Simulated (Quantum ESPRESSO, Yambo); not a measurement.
Related calculations, starting from WS2 (Tungstenite).

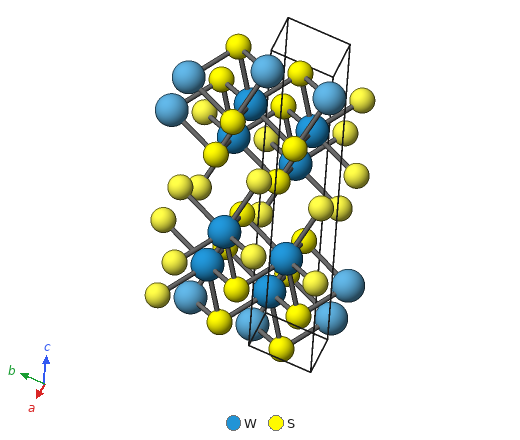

The structure (tungsten blue, sulfur yellow). 2×2×1 cells are drawn. Some periodic images of atoms are drawn too.

```
W S
1.0
     3.15320    0.00000    0.00000
    -1.57660    2.73075    0.00000
     0.00000    0.00000   12.32300
W S
2 4
Direct
  0.33333 0.66667 0.25000
  0.66667 0.33333 0.75000
  0.33333 0.66667 0.62250
  0.66667 0.33333 0.12250
  0.33333 0.66667 0.87750
  0.66667 0.33333 0.37750
```

The cell and positions come from the Crystallography Open Database and are kept as given unless a step says otherwise. Spin-orbit coupling is left out unless a run names it.

G0W0 on PBE (6×6×2 mesh, Godby-Needs plasmon pole) with the screening cutoff raised and the other setting held. Program: Yambo 5.3.0.

```
                             run  1000 × cutoff^(−3/2) (eV^(−3/2))  G0W0 gap (eV)
137 bands, screening to 204.1 eV                             0.343          1.367
 137 bands, screening to 81.6 eV                             1.357          1.312
 137 bands, screening to 54.4 eV                             2.492          1.234
```

**Question.** Fit the values against 1000 × cutoff^(−3/2) by a straight line and predict the withheld run, 137 bands, screening to 163.3 eV (1000 × cutoff^(−3/2) = 0.4792). How good is the prediction?

Least squares: the means are x = 1.397 and y = 1.304 eV; Σ(x − x̄)(y − ȳ) = -0.1435 and Σ(x − x̄)² = 2.312, so the slope is -0.06204.

G0W0: 1.391 −0.0620 x eV, with an r.m.s. residual of 0.004 eV. It predicts 1.361 eV; the run gave 1.361 eV, a miss of +0.000 eV, 0 % of the range of the series. The prediction is good.

With all rows in place the slope between neighbours lies between -0.06911 and -0.03876, so the series is no line and its intercept is not to be trusted; the two rows nearest to it give 1.380 eV.

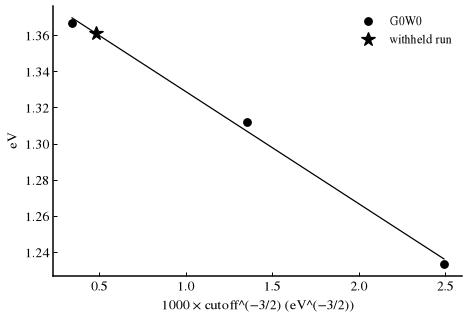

The fit and the withheld run.

Bands and cutoff are coupled, so one setting never gives the basis limit.

Limits: not at the basis limit; no spin-orbit coupling; coarse k mesh.

Wall times in the study that this comes from, which may hold more runs than are used here (PBE, WS2, 6 atoms, k-mesh 6×6×2, cutoff 62 Ry), on shared hosts:

| program | run | bands | screening cutoff | frequencies | hardware | wall time |
| --- | --- | --- | --- | --- | --- | --- |
| Quantum ESPRESSO's pw.x | SCF | – | – | – | 8 MPI ranks of Arm Neoverse V2 | 10 s |
| Quantum ESPRESSO's pw.x | states at fixed density | 468 | – | – | 8 MPI ranks of Arm Neoverse V2 | 2.2 min |

Each time is that of one step. Some steps read the files of earlier runs, which need not all be listed here.

[Paths, hosts, dates, memory and timing lines, banners, echoed tables and standing remarks are left out of the program output.]

[Logs are printed without paths, hosts, clocks, repeated set-up lines and the standing remarks that a program may print on its own settings, such as how far it seeks lower states.]

[Runs of the session that timed out or met a known fault of the program may be left out.]

[Hosts, paths, dates, database ids (printed as entryN), source tags and the programs' standing remarks are cut or masked in the printed files.]

[This study's Quantum ESPRESSO runs used version 7.5.]
